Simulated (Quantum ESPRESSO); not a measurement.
# CdF₂: infrared and Raman lines

CdF₂ (space group Fm3̄m, No. 225); a = 5.298 Å. The modes were computed with LDA in Quantum ESPRESSO (a plane-wave cutoff of 1388 eV and 8 × 8 × 8 k-points), at the computed lattice constants. Each line is drawn with a width of 12 cm⁻¹, chosen for the plot; the lines are those of transverse modes, and the longitudinal ones of polar modes lie higher.

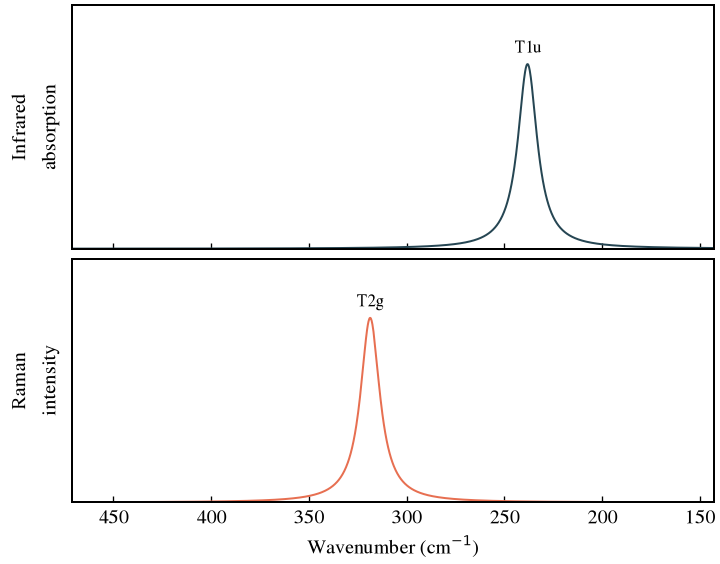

The primitive cell has three atoms, so there are 6 optical modes at the zone centre; they fall on two frequencies. Only the T1u mode at 238.2 cm⁻¹ shows in the infrared spectrum. Only the T2g mode at 318.7 cm⁻¹ shows in the Raman spectrum. No mode appears in both spectra, as must be in a crystal with inversion symmetry.

| frequency (cm⁻¹) | modes | symmetry | infrared (strongest = 100) | Raman (strongest = 100) |
| --- | --- | --- | --- | --- |
| 238.2 | 3 | T1u | 100 | 0 |
| 318.7 | 3 | T2g | 0 | 100 |

Measured cost of this study's runs, whether or not they are used above (LDA, CdF2, 3 atoms, k-mesh 8×8×8, cutoff 102 Ry), on shared hosts:

| program | run | hardware | wall time |
| --- | --- | --- | --- |
| Quantum ESPRESSO's pw.x | SCF | 4 MPI ranks of Arm Neoverse V1 | 16 s |
| Quantum ESPRESSO's ph.x | phonons by linear response | 4 MPI ranks of Arm Neoverse V1 | 24 min |
| Quantum ESPRESSO's dynmat.x | zone-centre modes, IR and Raman | 1 thread of Arm Neoverse V1 | 0.46 s |

Each time is that of one step. Some steps read the files of earlier runs, which need not all be listed here.

[This study's Quantum ESPRESSO runs used a patched development version (8.0dev).]
